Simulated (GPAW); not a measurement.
# A GW run on KF (Carobbiite) in GPAW, with inputs changed, part 2 of 2

A base run on KF (Carobbiite), then changed inputs.

GPAW 26.7.0; PBE and many-body steps on it, plane waves. Known limits of the many-body steps: not at the basis limit.

So far. Step 4 (Treatment of q = 0): Against G0W0 in GPAW (6×6×6 mesh, 200 bands, screening to 175 eV, Godby-Needs plasmon pole), the gap moves by +0.209 eV. Step 6 (Fit frequency of the plasmon pole): Against G0W0 in GPAW (6×6×6 mesh, 200 bands, screening to 175 eV, Godby-Needs plasmon pole), the gap moves by −0.137 eV.

## Step 7: Point off the mesh

Level of this step: G0W0 on PBE, plane waves, PAW (GPAW).

File run.py:

```python
import json
import numpy as np
from gpaw.mpi import world
from gpaw.response.g0w0 import G0W0

gw = G0W0('full.gpw',
    filename='gw',
    kpts=[[0.137, 0.291, 0]],
    bands=(6, 10),
    ecut=175,
    nbands=200,
    integrate_gamma='WS',
    ppa=True)
gw.calculate()
res = {mode: {k: v for k, v in r.items() if k != 'sigma_eskwn'}
       for mode, r in gw.all_results.items()}

if world.rank == 0:
    with open('result.json', 'w') as f:
        json.dump(res, f, default=lambda x: x.tolist())
```

Launch:

```
$ mpirun -n 4 gpaw python run.py
```

Numbers of over 12 decimals in the logs are rounded to 6 here.

Output:

```text

--- the script ended with ---
ValueError: Could not find k-point: [0.137, 0.291, 0]
```

The job ended after 12 s (4 MPI ranks of Arm Neoverse V1, shared host; peak memory 0.55 GiB).

The run stopped with an error after 12 s.

The program's words: ValueError: Could not find k-point: [0.137, 0.291, 0]

The fault put into this input: point off the mesh.

## Step 8: Response cutoff of 2 eV

Changes to run.py since step 7:

```diff
@@ -7,6 +7,6 @@
     filename='gw',
-    kpts=[[0.137, 0.291, 0]],
+    kpts=[0],
     bands=(6, 10),
-    ecut=175,
-    nbands=200,
+    ecut=2,
+    nbands=28,
     integrate_gamma='WS',
```

Launch:

```
$ mpirun -n 4 gpaw python run.py
```

Output:

```text
Using integrator: PointIntegrator
FrequencyGridDescriptor(from 0.000+0.000j to 0.000+27.211j eV, 2 points)
Nonperiodic BCs:  [False False False]
Using integrator: PointIntegrator
FrequencyGridDescriptor(from 0.000+0.000j to 0.000+27.211j eV, 2 points)
Nonperiodic BCs:  [False False False]
  ___  _ _ _
 |   || | | |
 | | || | | |
 |__ ||_____|
 |___|

BZ k-points: Symmetries present (total): 48

  [... matrices ...]
216 k-points: 6 x 6 x 6 Monkhorst-Pack grid + [1/12,1/12,1/12]
16 k-points in the irreducible part of the Brillouin zone
       k-points in crystal coordinates                weights
   0:     0.00000000    0.00000000    0.00000000          1/216
   1:     0.16666667    0.16666667    0.00000000          6/216
   2:     0.16666667    0.16666667    0.16666667          8/216
[...]
9:     0.50000000    0.33333333   -0.16666667         12/216
          ...
  15:     0.50000000    0.50000000    0.50000000          4/216

Distributing spins, k-points and bands (1 x 1 x 4) over 4 processes
Number of blocks: 1

Quasi particle states:
k-points (IBZ indices): [0]
Band range: (6, 10)
  [... matrices ...]
Computational parameters:
Plane wave cut-off: 2 eV
Number of bands: 28
Coulomb cutoff: None
Broadening: 0.1 eV

fxc modes: GW
Kernel: RPA
Using Godby-Needs plasmon-pole approximation:
  Fitting energy: i*E0, E0 = 1.000 Hartree
Summing all q:

Calculating screened Coulomb potential
No Coulomb truncation
FrequencyGridDescriptor(from 0.000+0.000j to 0.000+27.211j eV, 2 points)
Removing empty qpoint cache files...

Calculating chi0 body with:
    Ground state adapter containing:
    Number of spins: 1
    Number of kpoints: 216
    Number of irreducible kpoints: 16
    Number of completely occupied states: 8
    Number of partially occupied states: 8
    Occupied states memory: 1.6875 M / cpu

    Linear response parametrization:
    q_c: [1.3877787807814457e-17, 1.3877787807814457e-17, 1.3877787807814457e-17]
    Number of frequency points: 2
    Planewave cutoff: 2.0
    Number of bands: 28
    Number of planewaves: 1
    Broadening (eta): 1e-06
    comm.size: 4
    kncomm.size: 4
    blockcomm.size: 1

    Memory estimate of potentially large arrays:
        chi0_wGG: 3.0517578125e-05 M / cpu
Integrating chi0 body.

Symmetries of q_c:
    Direct symmetries (Uq -> q): 48
    Indirect symmetries (TUq -> q): 0
In total 48 allowed symmetries.

  [... matrices ...]
16 groups of equivalent kpoints. 92.592593% reduction.

Integral kind: response function
Integrating chi0 head and wings.

Symmetries of q_c:
    Direct symmetries (Uq -> q): 48
    Indirect symmetries (TUq -> q): 0
In total 48 allowed symmetries.

  [... matrices ...]
16 groups of equivalent kpoints. 92.592593% reduction.

Integral kind: response function wings

Calculating chi0 body with:
    Ground state adapter containing:
    Number of spins: 1
    Number of kpoints: 216
    Number of irreducible kpoints: 16
    Number of completely occupied states: 8
    Number of partially occupied states: 8
    Occupied states memory: 1.6875 M / cpu

    Linear response parametrization:
    q_c: [0.166667, 0.166667, 1.3877787807814457e-17]
    Number of frequency points: 2
    Planewave cutoff: 2.0
    Number of bands: 28
    Number of planewaves: 1
    Broadening (eta): 1e-06
    comm.size: 4
    kncomm.size: 4
    blockcomm.size: 1

    Memory estimate of potentially large arrays:
        chi0_wGG: 3.0517578125e-05 M / cpu
Integrating chi0 body.

Symmetries of q_c:
    Direct symmetries (Uq -> q): 8
    Indirect symmetries (TUq -> q): 0
In total 8 allowed symmetries.

  [... matrices ...]
48 groups of equivalent kpoints. 77.777778% reduction.

Integral kind: response function

[... 3 further calls ...]

--- the script ended with ---
ValueError: zero-size array to reduction operation maximum which has no identity
```

The job ended after 17 s (4 MPI ranks; peak memory 0.92 GiB).

The run stopped with an error after 17 s.

The program's words: ValueError: zero-size array to reduction operation maximum which has no identity

The fault put into this input: response cutoff of 2 eV.

## Step 9: Side by side

Times are wall times on 4 MPI ranks of Arm Neoverse V1, shared host, good to a factor of about two.

```tsv
run	mesh	bands	screening cutoff (eV)	DFT gap (eV)	gap on the mesh (eV)	direct (eV)	time
base	6×6×6	200	175	6.182	9.614	9.614	3.9 min
wider window of levels	6×6×6	200	175	6.182	9.614	9.614	5.3 min
treatment of q = 0	6×6×6	200	175	6.182	9.824	9.824	3.8 min
fewer bands	6×6×6	12	175	6.182	11.011	11.011	19 s
fit frequency of the plasmon pole	6×6×6	200	175	6.182	9.477	9.477	3.7 min
```

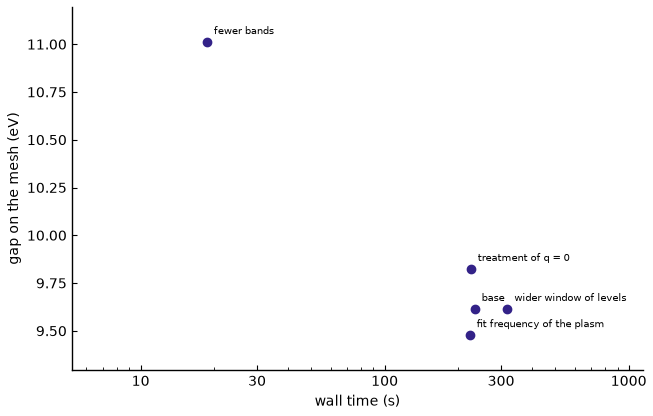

Result against wall time.

## Step 10: What came out

- base: 9.614 eV
- wider window of levels: 9.614 eV
- treatment of q = 0: 9.824 eV
- fewer bands: 11.011 eV
- fit frequency of the plasmon pole: 9.477 eV
- known limits: not at the basis limit

What this shows: Wider window of levels: no change against base (keys changed: bands). Treatment of q = 0: +0.209 eV against base (keys changed: integrate_gamma). Fewer bands: +1.397 eV against base (keys changed: nbands). Fit frequency of the plasmon pole: −0.137 eV against base (keys changed: E0). Bands and cutoff are finite, so the gap is not at the basis limit. The miss can reach some tenths of an eV and take either sign; the mesh is an error of its own. These stock PAW sets were not made for GW. In the G0W0 runs levels were corrected at 1 k point alone, so a gap called «on the mesh» is the least over those, and an edge elsewhere would be missed.

[Paths, hosts, dates, memory and timing lines, banners, echoed tables and standing remarks are left out of the program output.]

[Logs are printed without paths, hosts, clocks, repeated set-up lines and the standing remarks that a program may print on its own settings, such as how far it seeks lower states.]

[Runs of the session that timed out or met a known fault of the program may be left out.]

[Hosts, paths, dates, database ids (printed as entryN), source tags and the programs' standing remarks are cut or masked in the printed files.]
